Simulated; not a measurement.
# The self-interstitial N_i (6-fold void) in AlN (P6_3mc) at charge −2, part 2 of 2

One charge state (−2) of a self-interstitial in AlN (P6_3mc), run in a cell of 72 host atoms with 1 N put in.

Plane-wave PAW DFT, r2SCAN and PBEsol; relaxation and single points of a defect supercell at fixed charge in a uniform background.

So far: The structure; Relaxing the atoms, r2SCAN.

## 2. Relaxing the atoms, r2SCAN (continued)

Level of this step: plane-wave PAW DFT, r2SCAN; relaxation of all atoms of a defect supercell at fixed charge in a uniform background; PAW set soft_1.

Step by step:

```tsv
step	energy less that of the first step (eV)	largest force component (eV/Å)
1	0.0000	7.8938
2	-5.8739	4.3857
3	-8.3686	1.6496
4	-8.9118	0.9833
5	-8.9904	0.6048
6	-9.0110	0.3817
7	-9.0224	0.2133
8	-9.0359	0.0592
9	-9.0367	0.0377
10	-9.0367	0.0349
11	-9.0369	0.0034
```

Relaxation step 10 was tried and not accepted.

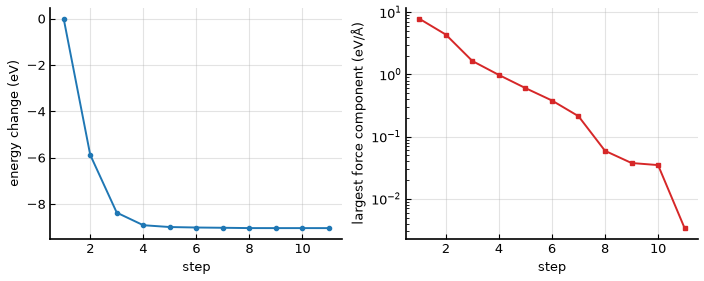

Energy and largest force along the relaxation.

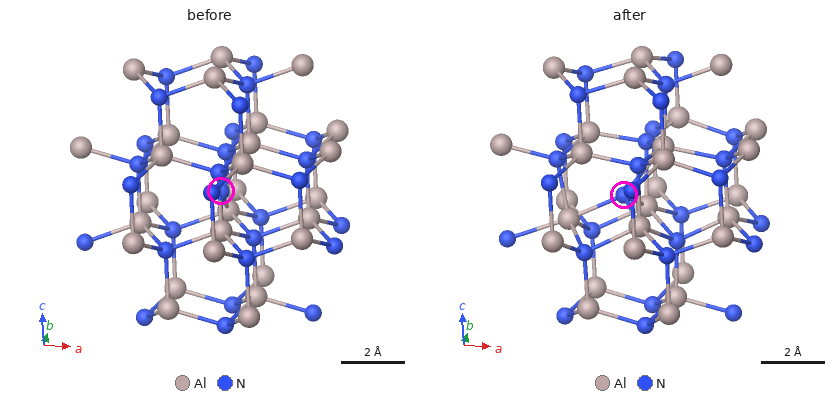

Before and after: the atoms that start within 5 Å of the centre. N73, which moves most, is ringed if it is among them.

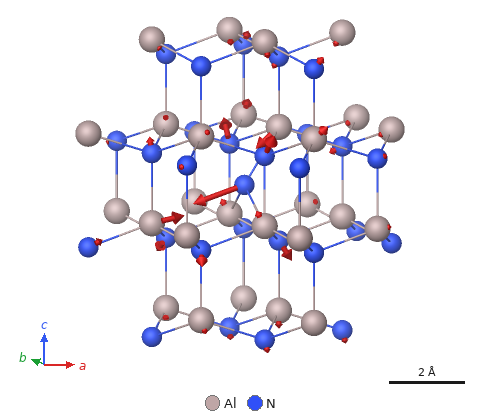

Displacements in the relaxation from the typed sites near the centre, exaggerated, the mean shift taken out; the longest in the cell stands for 0.57 Å.

The atoms that moved most (Å, from the sites as typed, ahead of the random displacement, the mean shift of all atoms taken out):

```tsv
atom	dx	dy	dz	length
N73	-0.474	-0.271	-0.176	0.574
N68	-0.099	0.209	0.215	0.316
N60	0.133	-0.196	0.207	0.315
Al38	0.244	0.142	0.054	0.287
Al65	-0.167	-0.098	-0.169	0.257
N71	0.093	0.057	-0.165	0.198
N47	-0.092	0.095	-0.113	0.174
N39	0.035	-0.124	-0.115	0.173
```

The largest force component ends at 0.0034 eV/Å, within the tolerance of 0.02 eV/Å. The energy fell by 9.04 eV, counted from the randomly displaced start.

Neighbours of N73 at the end:

```tsv
atom	distance (Å)
Al70	1.801
Al62	1.805
Al38	1.926
Al65	2.037
N71	2.233
N68	2.320
N60	2.324
N36	2.417
```

## 3. Levels and charges at this geometry

The relaxed structure is kept and the sampling changed to a 2×2×2 shifted mesh. This run also reports how far each state near the gap is spread, and the spin density at the nuclei.

The sampling is now a 2×2×2 shifted mesh.

qm2_M1.point/input.yaml

```yaml
crystal:
  checkpoint: "../qm2_M1.relax.run"
  host: checkpoint
total_charge: -2
basis:
  ecutwfc: 500
  xc_grid: 2
hamiltonian:
  xc: r2scan
  pseudopotentials: { kind: paw, paw: { folder: soft_1 } }
kpoints:
  mp_grid: { grid: [2, 2, 2], shift: [0.5, 0.5, 0.5] }
magnetization:
  spin_polarized: true
  initial_magnetization: 1
  spin_locking: { lock_magnetization: hard }
scf:
  occupations: { method: fermi_dirac, width: 0.01 }
  max_iter: 80
output:
  forces: true
  eigenvalues: true
  charged_corrections:
    epsilon: [4.49, 4.49, 4.72]
    static_epsilon: [8.15, 8.15, 9.65]
    defect_position: [0.768304, 0.717485, 0.095]
  eigenstates: { localisation: true }
  populations: true
  efg: {}
checkpoint:
  read: "../qm2_M1.relax.run"
  write: "../qm2_M1.point.run"
  compress: false
  write_wavefunctions: false
  write_every: 100000
```

Run with:

```bash
> dft run input.yaml --threads 4 --pin off --max-ram 15073MiB --backend cpu --events-out ev --progress --plain --runs-dir out
```

Numbers of over 12 decimals in the logs are rounded to 6 here.

The log of the run:

```text
[...]
crystal.checkpoint: the structure is that of <dir>, a `relax` run, at its step 11: its result, under r2scan at a charge of -2 e; 73 atoms read, 0 with a starting moment; crystal.structure_sha256 for this input is
[...]
Crystal: 73 atoms, lattice volume = 748.907 Å³
Basis set: ecut = 500 eV, 18913 PW (Γ), exchange–correlation on 144×144×150 points (8 copies of the dense FFT grid, shifted against one another)
Bands: 221, of which v1, the nominal top of the filled ones, is band 148 counted from 1 (147 counted from 0)
Symmetry: 1 space group operations
[...]
k-points: 4 of 8 (time reversal used)
[...]
Stability of the state it starts from, as read at its close in the collinear treatment: not read, because the mixer in use, unlike msr1, does not test its closes by its own steps (another_mixer); its run was given moments
Starting moments: Σ|m| = 1 μB on 73 of 73 sites; this step starts from the density that it was given
[...]
SCF iter   9: F=-33784.372506 eV  HF=-33784.372506 eV  |F-HF|=1.88e-9  |Δ(HF+E_count)|=   1.06e-8  Δρ=7.01e-7 (↑6.95e-7 ↓7.01e-7)  dr2=1.03e-8  dr2_τ=1.14e-10  dr2_m=1.84e-10  M=1.000 μB ∫|m|=1.163 μB  ethr=1.34e-11  ⟨swp⟩=3.1  Hψ=3998  notcnv=0
SCF 1 converged in 9 iterations: F = -33784.372506 eV  dr2 = 1.03e-8
[...]
this state was not tested for a lower state beside it, because the mixer in use, unlike msr1, does not test its closes by its own steps (another_mixer; see scf.mixing.algorithm and scf.lower_state_search)
SCF converged after 9 iterations
Magnetization: 1.0000 μB (148.0000 up, 147.0000 down)
Absolute magnetization: 1.1660 μB (∫|ρ↑−ρ↓|, with the PAW one-centre terms)
[...]
Per-site moments (μB) at R_I (Å): [(-1.603421337785091e-5, 0.773653), (2.8413480054199e-5, 0.767785), (0.000429808, 0.779420), [... 70 left out ...]
Free energy (F): -33784.372506 eV
[...]
Internal energy: -33784.372506 eV  (E = F + TS)
E sigma→0 (E₀):  -33784.372506 eV
Fermi energy:    9.707001 (↑ 10.627227, ↓ 9.706154) eV
[...]
--- Forces (eV/Å), atoms counted from 1 ---
  atom   1  Al     0.02308879    -0.01012564    -0.02387420
  atom   2  Al    -0.03145641     0.01678990    -0.02383352
  [... 30 atoms left out ...]
  atom  33  Al     0.03429153    -0.03296925    -0.00468627
  [... 4 atoms left out ...]
  atom  38  Al    -0.02873549    -0.00545148    -0.02272247
  [... 2 atoms left out ...]
  atom  41  Al     0.04302742    -0.00178889    -0.02459499
  [... 18 atoms left out ...]
  atom  60  N     -0.03922932     0.00372465     0.04338917
  [... 1 atom left out ...]
  atom  62  Al    -0.02185078     0.00041703    -0.01821931
  [... 2 atoms left out ...]
  atom  65  Al     0.02964654     0.00343880     0.00130210
  [... 2 atoms left out ...]
  atom  68  N     -0.06170686     0.03943983     0.03289277
  [... 1 atom left out ...]
  atom  70  Al    -0.03727709     0.04099979    -0.00804151
  atom  71  N      0.00051734    -0.01883487     0.04647300
  [... 1 atom left out ...]
  atom  73  N      0.07139227    -0.02801623    -0.03049525
  max |Σ_I F_I| component: 3.88e-2 eV/Å
--- PAW observables at the nuclei: V_zz in 10²¹ V/m², potentials from the cell's mean, atoms counted from 1 ---
  [... 64 lines on atoms farther from the defect left out ...]
  atom  33  Al V_zz =    -1.779724   η = 0.5767   by run symmetry: allowed
            electrostatic potential = -1230.987201 V   contact ρ = 10108.271914 e/Å³   contact ρ_s (e/Å³): all electrons -0.018406, valence -0.016339
  [... 8 lines on atoms farther from the defect left out ...]
  atom  38  Al V_zz =    +1.019221   η = 0.0513   by run symmetry: allowed
[...]
atom  41  Al V_zz =    -1.711437   η = 0.6572   by run symmetry: allowed
[...]
atom  60  N  V_zz =    -3.167263   η = 0.2839   by run symmetry: allowed
[...]
atom  62  Al V_zz =    -4.666934   η = 0.2415   by run symmetry: allowed
[...]
atom  65  Al V_zz =    -2.428350   η = 0.9832   by run symmetry: allowed
[...]
atom  68  N  V_zz =    -3.144217   η = 0.2985   by run symmetry: allowed
[...]
atom  70  Al V_zz =    -4.730350   η = 0.2405   by run symmetry: allowed
[...]
atom  71  N  V_zz =    -0.839401   η = 0.0791   by run symmetry: allowed
[...]
atom  73  N  V_zz =    +9.693529   η = 0.3713   by run symmetry: allowed
[...]
F Makov-Payne    = n/a  (the rows are of the electrons' constant alone; dft place-levels tells what screens the charge)
[...]
--- Band table (eV; the first three rows and the last of 8) ---
[...]
[... further k-points left out ...]
--- Löwdin populations: 73 sites ---
  site symbol       q [e]    m [muB]
     0     Al      1.8796    -0.0000
     1     Al      1.8766     0.0001
  [... 30 atoms left out ...]
    32     Al      1.8757    -0.0069
  [... 4 atoms left out ...]
    37     Al      1.8829    -0.0104
  [... 2 atoms left out ...]
    40     Al      1.8756    -0.0070
  [... 18 atoms left out ...]
    59      N      6.0790     0.0226
  [... 1 atom left out ...]
    61     Al      1.8860    -0.0142
  [... 2 atoms left out ...]
    64     Al      1.8938    -0.0069
  [... 2 atoms left out ...]
    67      N      6.0782     0.0238
  [... 1 atom left out ...]
    69     Al      1.8856    -0.0143
    70      N      6.0018     0.2091
  [... 1 atom left out ...]
    72      N      5.9190     0.6736
  spilling = 0.008773 (of n_electrons = 295.000000)
```

Run time: 3.2 min. Hardware: 4 threads of Arm Neoverse V1, shared host; peak memory 4.6 GiB; 12 min of CPU time.

The column dr2 measures how far the density is from self-consistency, as an energy; F and HF (Harris–Foulkes) agree once it is small.

Under r2SCAN at a 2×2×2 shifted mesh the largest force component on this structure is 0.07 eV/Å.

States next to the filling edge at the first k-point, on the run's own zero (eigenstates.tsv). The participation number counts the atoms that a state is spread over, of 73; bands count from 0.

```tsv
spin	band	energy (eV)	occupation	participation	largest share on	share
down	141	6.707	1.00	26.5	N36	0.09
down	142	6.809	1.00	31.0	N60	0.10
down	143	6.869	1.00	18.3	N71	0.15
down	144	7.048	1.00	14.4	N68	0.15
down	145	8.625	1.00	5.7	N73	0.38
down	146	8.770	1.00	5.0	N73	0.40
down	147	10.710	0.00	3.5	N73	0.50
down	148	12.919	0.00	64.7	Al57	0.03
down	149	12.964	0.00	61.6	Al49	0.04
down	150	13.022	0.00	62.6	Al5	0.03
down	151	13.184	0.00	64.6	Al17	0.03
up	142	6.786	1.00	33.0	N60	0.09
up	143	6.834	1.00	21.4	N71	0.10
up	144	7.033	1.00	14.1	N67	0.16
up	145	8.388	1.00	6.0	N73	0.36
up	146	8.542	1.00	5.2	N73	0.39
up	147	8.756	1.00	4.2	N73	0.43
up	148	12.909	0.00	65.8	Al57	0.03
up	149	12.959	0.00	60.6	Al49	0.04
up	150	13.014	0.00	62.8	Al5	0.03
up	151	13.178	0.00	65.0	Al17	0.03
up	152	13.271	0.00	65.2	Al53	0.03
```

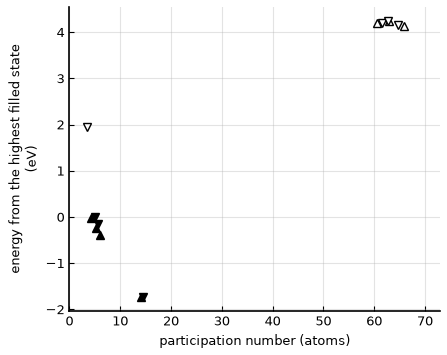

States next to the filling edge at the first k-point: energy against spread. Filled marks are occupied, open marks empty; triangles up and down are the spins.

Under r2SCAN at the first k-point of a 2×2×2 shifted mesh, the highest filled state is spin down, spread over 5 of 73 atoms, and the lowest empty one, 1.94 eV above it, is spin down, spread over 4 of 73 atoms.

Valence electrons by atom (Löwdin), nearest atoms first, with the excess over far atoms of the same element, which can also hold differences between inequivalent host sites (the log counts sites from 0):

```tsv
atom	distance from the centre (Å)	electrons	excess
N73	0.57	5.919	-0.163
Al65	1.57	1.894	0.016
Al62	1.79	1.886	0.008
Al70	1.79	1.886	0.007
N71	2.02	6.002	-0.080
N60	2.13	6.079	-0.003
N68	2.13	6.078	-0.004
Al38	2.50	1.883	0.005
```

The largest moments in the atoms' spheres: N73 0.47, N71 0.16, N36 0.07, N68 0.02, N60 0.02, N24 0.01 μB.

Isotropic hyperfine couplings from the contact spin densities (Fermi contact term with core polarisation, no dipolar part), the largest:

```tsv
atom	isotope	distance from the centre (Å)	contact spin density (e/Å³)	A (MHz)
N71	14N	2.02	1.05	50.3
Al9	27Al	4.65	0.251	43.3
N36	14N	2.83	0.555	26.6
N73	14N	0.57	0.543	26.0
Al70	27Al	1.79	-0.0906	-15.6
Al62	27Al	1.79	-0.0882	-15.2
Al65	27Al	1.57	-0.0871	-15.0
Al38	27Al	2.50	-0.0760	-13.1
Al49	27Al	3.74	0.0671	11.6
Al57	27Al	3.74	0.0625	10.8
```

## 4. Single point on the relaxed structure, PBEsol

PBEsol on the same structure is run to see how far the result rests on the functional, though not on the errors that semilocal functionals share; the sampling changes too, to one point at (¼, ¼, ¼), so differences hold both changes. This run also reports how far each state near the gap is spread, and the spin density at the nuclei.

The sampling is now one point at (¼, ¼, ¼).

qm2_M1.pbesol/input.yaml

```yaml
crystal:
  checkpoint: "../qm2_M1.relax.run"
  host: checkpoint
total_charge: -2
basis:
  ecutwfc: 420
  xc_grid: 2
hamiltonian:
  xc: pbesol
  pseudopotentials: { kind: paw, paw: { folder: soft_1 }, xc_functional: pbe }
kpoints:
  mp_grid: { grid: [1, 1, 1], shift: [0.25, 0.25, 0.25] }
magnetization:
  spin_polarized: true
  initial_magnetization: 1
  spin_locking: { lock_magnetization: hard }
scf:
  occupations: { method: fermi_dirac, width: 0.01 }
  max_iter: 80
output:
  forces: true
  eigenvalues: true
  charged_corrections:
    epsilon: [4.49, 4.49, 4.72]
    static_epsilon: [8.15, 8.15, 9.65]
    defect_position: [0.768304, 0.717485, 0.095]
  eigenstates: { localisation: true }
  populations: true
  efg: {}
checkpoint:
  write: "../qm2_M1.pbesol.run"
  compress: false
  write_wavefunctions: false
  write_every: 100000
```

The log of the run:

```text
[...]
Crystal: 73 atoms, lattice volume = 748.907 Å³
Basis set: ecut = 420 eV, 14685 PW (Γ), exchange–correlation on 128×128×144 points (8 copies of the dense FFT grid, shifted against one another)
Bands: 221, of which v1, the nominal top of the filled ones, is band 148 counted from 1 (147 counted from 0)
Symmetry: 1 space group operations
[...]
k-points: 1
[...]
Starting moments: Σ|m| = 1 μB on 2 of 73 sites
[...]
SCF iter   1: F=—  HF=-33013.471935 eV  |F-HF|=—  |Δ(HF+E_count)|=         —  Δρ=6.29e-2 (↑6.26e-2 ↓6.29e-2)  dr2=1.44e2  dr2_m=1.98e-1  M=1.000 μB ∫|m|=1.062 μB  β_m=0.30  ethr=3.10e-3  ⟨swp⟩=6.0  Hψ=1721  notcnv=0  defer=91
[...]
atom  71  N  V_zz =    -0.976822   η = 0.5899   by run symmetry: allowed
[...]
atom  73  N  V_zz =    +8.791315   η = 0.3894   by run symmetry: allowed
[...]
--- Band table (eV) ---
[...]
--- Löwdin populations: 73 sites ---
  site symbol       q [e]    m [muB]
     0     Al      1.9612    -0.0003
     1     Al      1.9563    -0.0001
  [... 30 atoms left out ...]
    32     Al      1.9550    -0.0041
  [... 4 atoms left out ...]
    37     Al      1.9652    -0.0072
  [... 2 atoms left out ...]
    40     Al      1.9556    -0.0045
  [... 18 atoms left out ...]
    59      N      6.0037     0.0231
  [... 1 atom left out ...]
    61     Al      1.9663    -0.0090
  [... 2 atoms left out ...]
    64     Al      1.9771    -0.0045
  [... 2 atoms left out ...]
    67      N      6.0015     0.0313
  [... 1 atom left out ...]
    69     Al      1.9665    -0.0097
    70      N      5.9234     0.2153
  [... 1 atom left out ...]
    72      N      5.8802     0.6134
  spilling = 0.008163 (of n_electrons = 295.000000)
[key lines of the parts left out:]
SCF converged after 11 iterations
Magnetization: 1.0000 μB (148.0000 up, 147.0000 down)
Free energy (F): -32968.741583 eV
Fermi energy:    9.542747 (↑ 10.649953, ↓ 9.465187) eV
```

It took 38 s on 4 threads; peak memory 1.9 GiB.

Under PBEsol at one point at (¼, ¼, ¼) the largest force component on this structure is 0.20 eV/Å, so it isn't at rest in these settings.

Under PBEsol at one point at (¼, ¼, ¼), the highest filled state is spin up, spread over 4 of 73 atoms, and the lowest empty one, 1.06 eV above it, is spin down, spread over 4 of 73 atoms.

The largest moments in the atoms' spheres: N73 0.43, N71 0.16, N36 0.07, N68 0.02, N60 0.02, N24 0.01 μB.

Isotropic hyperfine couplings from the contact spin densities (Fermi contact term with core polarisation, no dipolar part), the largest:

```tsv
atom	isotope	distance from the centre (Å)	contact spin density (e/Å³)	A (MHz)
N71	14N	2.02	0.853	40.9
Al9	27Al	4.65	0.199	34.5
N36	14N	2.83	0.458	21.9
Al70	27Al	1.79	-0.0774	-13.4
Al62	27Al	1.79	-0.0750	-13.0
```

From the caveats of place-levels on the r2SCAN run of this state at a 2×2×2 shifted mesh, each cut to its opening words:

- charge −2 (1 μB): it parts from the run at its places by a charge that spreads by about 1.4 Å along one vector (1.4 Å or more is wide), by its potential at epsilon [4.49, 4.49, [...]
- charge −2 (1 μB): its displacements don't fall off away from the defect: farther atoms stand 0.038 Å off the host's places
- charge −2 (1 μB): flagged: stability check not made

## 5. What came out

```json
{
 "charge": "−2",
 "total moment": "1.00 μB, locked in the input",
 "energy gained in the first finished relaxation of this state as set up": "9.04 eV, from the start as set up",
 "largest displacement from the places given at the start (r2SCAN)": "0.57 Å",
 "neighbours of N73 (r2SCAN)": "Al 1.80, Al 1.80, Al 1.93, Al 2.04, N 2.23, N 2.32, N 2.32 Å",
 "highest filled state at the first k-point (r2SCAN, 2×2×2 shifted mesh)": "spin down, spread over 5 of 73 atoms",
 "lowest empty state at the first k-point (r2SCAN, 2×2×2 shifted mesh)": "1.94 eV above it, spin down, spread over 4 of 73 atoms",
 "largest moment in an atom's sphere (r2SCAN, 2×2×2 shifted mesh)": "0.47 μB on N73",
 "largest contact hyperfine coupling (r2SCAN, 2×2×2 shifted mesh)": "50 MHz (14N, N71)",
 "highest filled state at the first k-point (PBEsol, one point at (¼, ¼, ¼))": "spin up, spread over 4 of 73 atoms",
 "lowest empty state at the first k-point (PBEsol, one point at (¼, ¼, ¼))": "1.06 eV above it, spin down, spread over 4 of 73 atoms",
 "largest moment in an atom's sphere (PBEsol, one point at (¼, ¼, ¼))": "0.43 μB on N73"
}
```

**Reading.** At charge −2 the cell relaxes by 9.04 eV from its start (a figure that depends in part on that start) in its first finished relaxation; after the last one (r2SCAN) atoms stand up to 0.57 Å from the places given at the start; at the first k-point (r2SCAN, 2×2×2 shifted mesh) the highest filled state is spread over 5 of 73 atoms and the lowest empty one lies 1.94 eV above it. place-levels (r2SCAN) holds charge −2 at 1 μB, and puts (−1/−2) at 5.79 eV (no change of the lowest state) and (−2/−3) at 3.58 eV (no change of the lowest state) above the valence top, with a gap of 4.88 eV. The energy fell by 9.037 eV from the randomly displaced start; against the sites as typed, N73 ends farthest off, by 0.57 Å, once the mean shift is taken out. Against a neutral run at the same places, place-levels reads the difference in charge as wide (1.44 Å where it is widest against the cell, wide from 1.40 Å); the carrier so read can be that of either run. What this leaves open (r2SCAN results): r2SCAN makes the gap too small and tends to spread out bound carriers.

[Logs are printed without paths, hosts, clocks, repeated set-up lines and the standing remarks that a program may print on its own settings, such as how far it seeks lower states.]

[Hosts, paths, dates, database ids (printed as entryN), source tags and the programs' standing remarks are cut or masked in the printed files.]

[A defect's name tells the site on which it was built; relaxed atoms can leave that site.]

[For some hosts the program warned that the k-mesh of the response run may be too coarse for force constants and the static dielectric constant; such warnings are not shown here.]
